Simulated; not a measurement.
**Formation energy and levels of the self-interstitial Cl_i (8-fold void) in SrCl2 (Fm-3m)**

Wanted: the transition levels of a self-interstitial in SrCl2 (Fm-3m), from a cell of 54 host atoms with 1 Cl put in.

Calculated with an electronic-structure code; place-levels on PBEsol runs: charge-transition levels and formation energies with image-charge correction and potential alignment at the atomic sites.

**1. The starting structure**

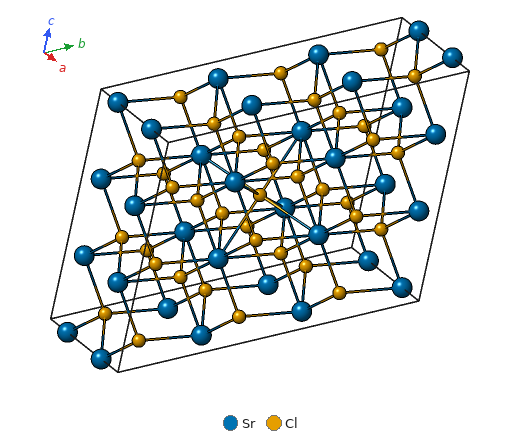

The starting structure, seen slightly off an axis (strontium blue, chlorine orange). Some periodic images of atoms are drawn too.

The cell holds 55 atoms: 18 Sr and 37 Cl. Its edges and angles: a = 9.769 Å, b = 14.653 Å, c = 14.653 Å, α = 60.0°, β = 60.0°, γ = 60.0°. It derives from SrCl2 (space group Fm-3m). Nearest the centre at fractional (0.250, 0.833, 0.167): Cl55 at 0.00 Å, Cl11 at 2.99 Å, Cl24 at 2.99 Å, Cl20 at 2.99 Å, Cl48 at 2.99 Å, Cl21 at 2.99 Å, Cl47 at 2.99 Å, Cl3 at 2.99 Å.

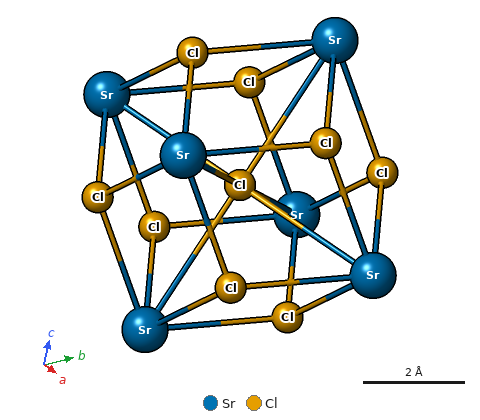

The atoms within 5 Å of the centre.

Coordinates:

```xyz
55
Lattice="0.0000 6.9077 6.9077 10.3615 0.0000 10.3615 10.3615 10.3615 0.0000" Properties=species:S:1:pos:R:3 pbc="T T T"
Sr    0.0000    0.0000    0.0000
Cl    5.1807    5.1807    5.1807
Cl    1.7269    1.7269    1.7269
Sr    3.4538    3.4538    0.0000
Cl    8.6346    8.6346    5.1807
Cl    5.1807    5.1807    1.7269
Sr    6.9077    6.9077    0.0000
Cl   12.0884   12.0884    5.1807
Cl    8.6346    8.6346    1.7269
Sr    3.4538    0.0000    3.4538
Cl    8.6346    5.1807    8.6346
Cl    5.1807    1.7269    5.1807
Sr    6.9077    3.4538    3.4538
Cl   12.0884    8.6346    8.6346
Cl    8.6346    5.1807    5.1807
Sr   10.3615    6.9077    3.4538
Cl   15.5422   12.0884    8.6346
Cl   12.0884    8.6346    5.1807
Sr    6.9077    0.0000    6.9077
Cl   12.0884    5.1807   12.0884
Cl    8.6346    1.7269    8.6346
Sr   10.3615    3.4538    6.9077
Cl   15.5422    8.6346   12.0884
Cl   12.0884    5.1807    8.6346
Sr   13.8153    6.9077    6.9077
Cl   18.9961   12.0884   12.0884
Cl   15.5422    8.6346    8.6346
Sr    0.0000    3.4538    3.4538
Cl    5.1807    8.6346    8.6346
Cl    1.7269    5.1807    5.1807
Sr    3.4538    6.9077    3.4538
Cl    8.6346   12.0884    8.6346
Cl    5.1807    8.6346    5.1807
Sr    6.9077   10.3615    3.4538
Cl   12.0884   15.5422    8.6346
Cl    8.6346   12.0884    5.1807
Sr    3.4538    3.4538    6.9077
Cl    8.6346    8.6346   12.0884
Cl    5.1807    5.1807    8.6346
Sr    6.9077    6.9077    6.9077
Cl   12.0884   12.0884   12.0884
Cl    8.6346    8.6346    8.6346
Sr   10.3615   10.3615    6.9077
Cl   15.5422   15.5422   12.0884
Cl   12.0884   12.0884    8.6346
Sr    6.9077    3.4538   10.3615
Cl   12.0884    8.6346   15.5422
Cl    8.6346    5.1807   12.0884
Sr   10.3615    6.9077   10.3615
Cl   15.5422   12.0884   15.5422
Cl   12.0884    8.6346   12.0884
Sr   13.8153   10.3615   10.3615
Cl   18.9961   15.5422   15.5422
Cl   15.5422   12.0884   12.0884
Cl   10.3615    3.4538   10.3615
```

Screening for the image-charge correction: ε∞ = 3.02, ε0 = 7.80, from a response run on this crystal (DFPT, PBEsol) at that run's own cell.

The cell's shortest repeat is 9.8 Å.

**2. The runs of each charge state**

A transition level is the Fermi level at which two charge states cost the same, so each charge needs its own total energy, at its own relaxed structure.

Random displacements of about 0.05 Å break the site symmetry at the start, so that the relaxation can reach a distorted minimum if there is one. Forces are taken at one point at (¼, ¼, ¼). The cell holds 1 electron more than the neutral one, with a uniform background that keeps it neutral on the whole.

The sampling was tested on the host first: at the k-points planned (1x1x1 shifted 0.25 0.25 0.25) its energy lies 0.000 eV an atom from the dense-mesh value, under the bound of 0.02 eV set for this test; that bounds the host's error, not the defect's.

One of the inputs; charge, spin and start change from state to state.

qm1.relax/input.yaml reads:

```yaml
crystal:
  lattice:
    - [0.0, 3.45382961, 3.45382961]
    - [3.45382961, 0.0, 3.45382961]
    - [3.45382961, 3.45382961, 0.0]
  atoms:
    - { symbol: Sr, position: [0.0, 0.0, 0.0] }
    - { symbol: Cl, position: [0.75, 0.75, 0.75] }
    - { symbol: Cl, position: [0.25, 0.25, 0.25] }
  supercell: [2, 3, 3]
  defects:
    - { interstitial: { symbol: Cl, position: [0.25, 0.833333, 0.166667] } }
total_charge: -1
basis:
  ecutwfc: 420
  xc_grid: 2
hamiltonian:
  xc: pbesol
kpoints:
  mp_grid: { grid: [1, 1, 1], shift: [0.25, 0.25, 0.25] }
scf:
  occupations: { method: fixed }
  max_iter: 80
output:
  forces: true
  charged_corrections: { epsilon: 3.02, static_epsilon: 7.8 }
relax:
  f_tol: 0.02
  max_steps: 80
  random_displacement: { amplitude: 0.05, seed: 4984 }
checkpoint:
  write: "../qm1.relax.run"
  compress: false
  write_wavefunctions: true
  write_every: 100000
```

Command:

```bash
$ dft run input.yaml --threads 4 --pin off --max-ram 7536MiB --backend cpu --events-out ev --progress --plain --runs-dir out
```

The relaxed structure is kept and the sampling changed to a 2×2×2 shifted mesh.

The run of this state that the levels use, under PBEsol:

qm1.point/input.yaml reads:

```yaml
crystal:
  checkpoint: "../qm1.relax.run"
  host: checkpoint
total_charge: -1
basis:
  ecutwfc: 420
  xc_grid: 2
hamiltonian:
  xc: pbesol
kpoints:
  mp_grid: { grid: [2, 2, 2], shift: [0.5, 0.5, 0.5] }
scf:
  occupations: { method: fermi_dirac, width: 0.01 }
  max_iter: 80
output:
  forces: true
  eigenvalues: true
  charged_corrections:
    epsilon: 3.02
    static_epsilon: 7.8
    defect_position: [0.25, 0.833333, 0.166667]
  eigenstates: { localisation: true }
  populations: true
  band_densities: [{ bands: [v1, v1] }, { bands: [c1, c1] }]
  write_density: true
  write_potential: true
  volumetric_format: npy
  elf: true
checkpoint:
  read: "../qm1.relax.run"
  write: "../qm1.point.run"
  compress: false
  write_wavefunctions: false
  write_every: 100000
```

Relaxations under PBEsol at one point at (¼, ¼, ¼); times on 4 threads of Arm Neoverse V1, shared host:

```
charge  moment (μB)  occupations        outcome  steps  largest displacement against the far atoms (Å)     time
    −1            0        fixed      converged      4                                            0.21     67 s
     0            1        fixed      converged     10                                            0.18    9 min
    +1            0        fixed  not converged      -                                               -     75 s
    +1            0  fermi-dirac      converged     20                                            0.70    9 min
    +1            2        fixed      converged      8                                            0.16  5.6 min
```

Single points under PBEsol at a 2×2×2 shifted mesh; times on 4 threads of Arm Neoverse V1, shared host:

```
charge  moment (μB)  occupations    outcome     time
    −1            0  fermi-dirac  converged    2 min
     0            1  fermi-dirac  converged  4.3 min
    +1            0  fermi-dirac  converged  1.9 min
    +1            2  fermi-dirac  converged  4.4 min
```

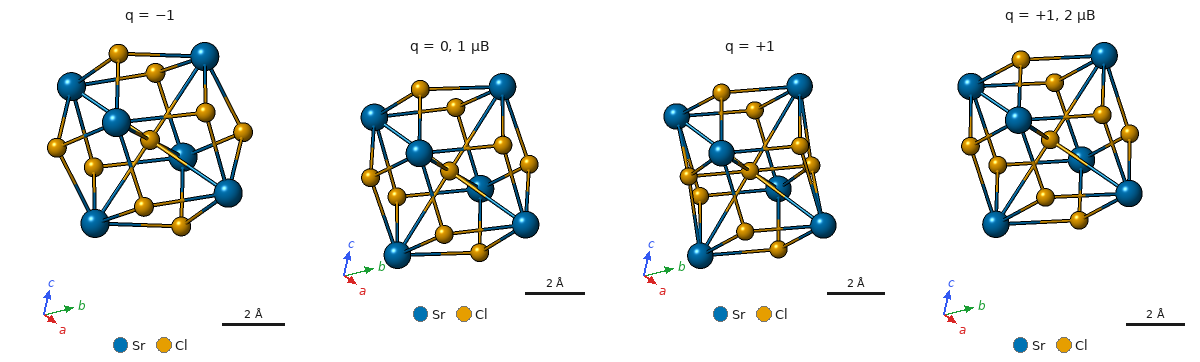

The structures near the centre after relaxation with PBEsol, by charge.

Distances (Å) from Cl55 to the nearest atoms after relaxation with PBEsol:

```
charge  moment (μB)       1.       2.       3.       4.       5.       6.
    −1            0  Cl 3.18  Cl 3.18  Cl 3.18  Cl 3.18  Cl 3.18  Cl 3.18
     0            1  Cl 2.85  Cl 2.86  Cl 3.16  Cl 3.16  Cl 3.16  Cl 3.16
    +1            0  Cl 2.30  Cl 2.30  Cl 3.16  Cl 3.16  Cl 3.16  Cl 3.17
    +1            2  Cl 2.87  Cl 2.88  Cl 2.89  Cl 2.90  Cl 3.14  Cl 3.14
```

**3. Levels against the band edges, PBEsol**

A charged cell interacts with its images and the background, and its potential has another zero than the host's. place-levels removes the first by a point-charge model, screened by the static dielectric constant since the ions have relaxed around the charge, and the second by comparing potentials at atoms far from the defect.

The host is a run of the defect-free crystal in the same cutoffs, grids and k-points, so that basis and sampling errors cancel in part in the differences. Its band edges come from a run of the primitive cell that searches the zone for them. The host is run in a cell of 27 atoms on a matching mesh. Chemical potentials are energies per atom of Cl (Cl2 molecule), run with the same functional and cutoff.

levels.point.yaml reads:

```yaml
host:
  run: host.point.run
  levels_from: { run: edges.point.run }
states: [qm1.point.run, q0_M1.point.run, qp1.point.run, qp1_M2.point.run]
geometry_from:
  qm1.point.run: qm1.relax.run
  q0_M1.point.run: q0_M1.relax.run
  qp1.point.run: qp1.relax_smeared.run
  qp1_M2.point.run: qp1_M2.relax.run
  host.point.run: host.relax.run
chemical_potentials:
  Cl:
    energy: -1060.711994
    dataset: "<sha256 of the dataset>"
epsilon: 3.02
static_epsilon: 7.8
vertical:
  - { from: qm1.point.run, to: qm1.point_neutral.run }
  - { from: qp1.point.run, to: qp1.point_neutral.run }
  - { from: qp1_M2.point.run, to: qp1_M2.point_neutral.run }
```

Command:

```bash
$ dft place-levels levels.point.yaml -- --threads 4 --pin off --max-ram 7536MiB
```

Numbers of over 12 decimals in the logs are rounded to 6 here.

The log of the run:

```text
[... repeated set-up lines and file paths are left out, and long positions are rounded to six places ...]
(+1/0) 0.607 eV above the valence edge, 4.646 eV under the conduction edge; not on the lower envelope
(0/-1) 0.558 eV above the valence edge, 4.695 eV under the conduction edge; not on the lower envelope
(+1/-1) 0.582 eV above the valence edge, 4.671 eV under the conduction edge: charges between them are lowest nowhere
formation energy of charge +1: +0.685 eV with the Fermi level at the valence edge
formation energy of charge 0: +1.292 eV with the Fermi level at the valence edge
formation energy of charge -1: +1.850 eV with the Fermi level at the valence edge
vertical -1 to 0: no energy, since no alignment is typed
  the change from vertical[0].from (qm1.point.run) to vertical[0].to (qm1.point_neutral.run): by its potential at epsilon 3.02 it stands at 0.249 0.836 0.166, with an rms radius of about 4.8 Å (2.3 3.0 3.0 Å across the planes of the cell's vectors); [...]
vertical +1 to 0: no energy, since no alignment is typed
  the change from vertical[1].from (qp1.point.run) to vertical[1].to (qp1.point_neutral.run): by its potential at epsilon 3.02 it stands at 0.250 0.834 0.166, with an rms radius of about 2.8 Å (0.8 2.6 0.8 Å across the planes of the cell's vectors); [...]
vertical +1 to 0: no energy, since no alignment is typed
  the change from vertical[2].from (qp1_M2.point.run) to vertical[2].to (qp1_M2.point_neutral.run): by its potential at epsilon 3.02 it stands at 0.247 0.837 0.166, with an rms radius of about 3.6 Å (2.1 2.4 1.7 Å across the planes of the cell's vectors); [...]
  edges by pbesol of host.levels_from (edges.point.run), its mesh sampled to repeats of 34.19 Å (the valence edge +0.041 eV and the conduction edge -0.222 eV from those of the host's own run), gap 5.253 eV; the host is sampled to repeats of 25.85 Å
  the defect's cells are sampled to repeats of 25.85 Å, like sampling
  charge +1: -102247.9565 eV with its correction of +0.324 eV, at epsilon 7.8, aligned at sites: +0.0966 eV, mean over 40 atomic sites at or beyond 4.88 Å from the defect at [0.2500, 0.8333, 0.1667], with -0.012206 for the charge's moments and without [...]
  charge 0: +0.000 eV for its dipole among its images, +0.000 omitted
  charge -1: -102240.1645 eV with its correction of +0.016 eV, at epsilon 7.8, aligned at sites: +0.2114 eV, mean over 40 atomic sites at or beyond 4.88 Å from the defect at [0.2500, 0.8333, 0.1667], with -0.017572 for the charge's moments and without [...]
  charge +1: states[3] (qp1_M2.point.run) stands 0.713 eV higher, with a moment of 2.00 μB against 0.00
  of states[2] (qp1.point.run): it parts from the run at its places by a charge that spreads by about 2.6 Å along one vector (2.1 Å or more is wide), by its potential at epsilon 3.02, taken for that of held ions (one typed too small widens it), where the cell [...]
  of states[1] (q0_M1.point.run): its alignment with the host at atomic sites is doubtful: the mean over the far sites moves by +0.0548 eV from their farther parts to their nearer, more than 0.05 eV. [...]
  of states[0] (qm1.point.run): it parts from the run at its places by a charge that spreads by about 2.3 Å along one vector (1.4 Å or more is wide), by its potential at epsilon 3.02, taken for that of held ions (one typed too small widens it), where the cell [...]
  of states[3] (qp1_M2.point.run): it parts from the run at its places by a charge that spreads by about 2.1 Å along one vector (1.4 Å or more is wide), by its potential at epsilon 3.02, taken for that of held ions (one typed too small widens it), where the [...]
  of vertical[0].from (qm1.point.run): it parts from the run at its places by a charge that spreads by about 2.3 Å along one vector (1.4 Å or more is wide), by its potential at epsilon 3.02, taken for that of held ions (one typed too small widens it), where [...]
  vertical[0].to (qm1.point_neutral.run): levels filled in part (TS 0.013 eV): its energy is of no whole electron's
  of vertical[0].to (qm1.point_neutral.run): its moments are held at its close (magnetization.spin_locking), by a field of 0.001 eV a Bohr magneton, and its energy and levels are of the state that this holds: a run that lets them go can end lower
  of vertical[1].from (qp1.point.run): it parts from the run at its places by a charge that spreads by about 2.6 Å along one vector (2.1 Å or more is wide), by its potential at epsilon 3.02, taken for that of held ions (one typed too small widens it), where [...]
  of vertical[2].from (qp1_M2.point.run): it parts from the run at its places by a charge that spreads by about 2.1 Å along one vector (1.4 Å or more is wide), by its potential at epsilon 3.02, taken for that of held ions (one typed too small widens it), [...]
  of vertical[2].to (qp1_M2.point_neutral.run): it set out from the moments of a save, which an earlier run chose (saved_moments_taken)
```

It took 0.49 s on 4 threads of Arm Neoverse V1, shared host.

Under PBEsol the gap is 5.25 eV, (+1/0) 0.61, (0/−1) 0.56 eV; the steps are inverted, so the lowest state changes at (+1/−1) 0.58 eV.

Levels between the charges placed, in eV above the valence top:

```
        gap (eV)  (+1/0)  (0/−1)
PBEsol      5.25    0.61    0.56
```

Corrections by state:

```
charge  moment (μB)  image terms and alignment (eV)  band filling (eV)  ε used  over the lowest of its charge, as the program ranks them, band filling apart (eV)
    +1          0.0                           0.324                  -    7.80                                                                              0.000
     0          1.0                           0.000                  -       -                                                                              0.000
    −1          0.0                           0.016                  -    7.80                                                                              0.000
    +1          2.0                           0.323                  -    7.80                                                                              0.713
```

The charged structures listed were also run neutral, and place-levels reads from each pair, by the potential or the spins, how wide the charge is by which they differ; that can be the carrier of either run.

```
charge  rms radius (Å)  spread where it is widest against the cell (Å)  wide from (Å)  reading
    +1             2.8                                            2.61           2.07     wide
    −1             4.8                                            2.26           1.38     wide
```

The neutral runs of these pairs need not share the spin of the lowest neutral state, and very wide values only mean spread over the cell.

From the program's caveats on the states, each cut to its opening words:

- charge +1: it parts from the run at its places by a charge that spreads by about 2.6 Å along one vector (2.1 Å or more is wide), by its potential at epsilon 3.02, taken [...]
- charge +1: its alignment with the host at atomic sites is doubtful: the mean over the far sites moves by +0.0706 eV from their farther parts to their nearer, more than [...]
- charge 0 (1 μB): its alignment with the host at atomic sites is doubtful: the mean over the far sites moves by +0.0548 eV from their farther parts to their nearer, more than [...]
- charge −1: it parts from the run at its places by a charge that spreads by about 2.3 Å along one vector (1.4 Å or more is wide), by its potential at epsilon 3.02, taken [...]
- charge −1: its alignment with the host at atomic sites is doubtful: the mean over the far sites moves by +0.0969 eV from their farther parts to their nearer, more than [...]
- charge +1 (2 μB): it parts from the run at its places by a charge that spreads by about 2.1 Å along one vector (1.4 Å or more is wide), by its potential at epsilon 3.02, taken [...]

The host's formation energy from the elements is -2.576 eV per atom; it sets how far the chemical potentials can move.

Limit set by the element alone; other compounds of these elements are not counted. Chemical potentials from the elements' reference states: Cl 0.00 eV, Sr -7.73 eV. Formation energy by charge state (Cl-rich; gap 5.25 eV):

```
charge  at valence top (eV)  at conduction bottom (eV)  correction included (eV)
    +1                 0.69                       5.94                      0.32
     0                 1.29                       1.29                      0.00
    −1                 1.85                      -3.40                      0.02
```

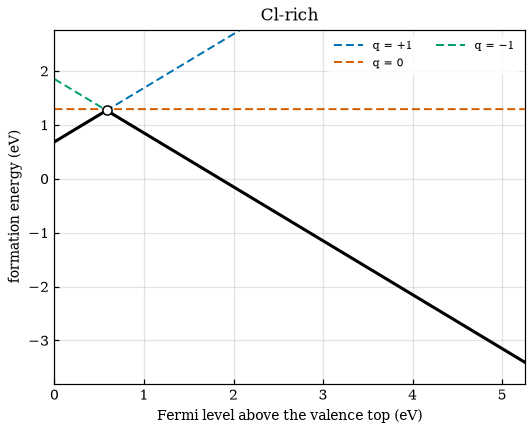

Formation energy against Fermi level; the thick line follows the lowest charge state and circles mark the transition levels.

(Continued in part 2 of 2.)

[Logs are printed without paths, hosts, clocks, repeated set-up lines and the standing remarks that a program may print on its own settings, such as how far it seeks lower states.]

[Hosts, paths, dates, database ids (printed as entryN), source tags and the programs' standing remarks are cut or masked in the printed files.]

[Where a table of states has a column of steps, it counts the stored structures, which are thinned; the runs took as many ionic steps or more.]

[A defect's name tells the site on which it was built; relaxed atoms can leave that site.]

[For some hosts the program warned that the k-mesh of the response run may be too coarse for force constants and the static dielectric constant; such warnings are not shown here.]
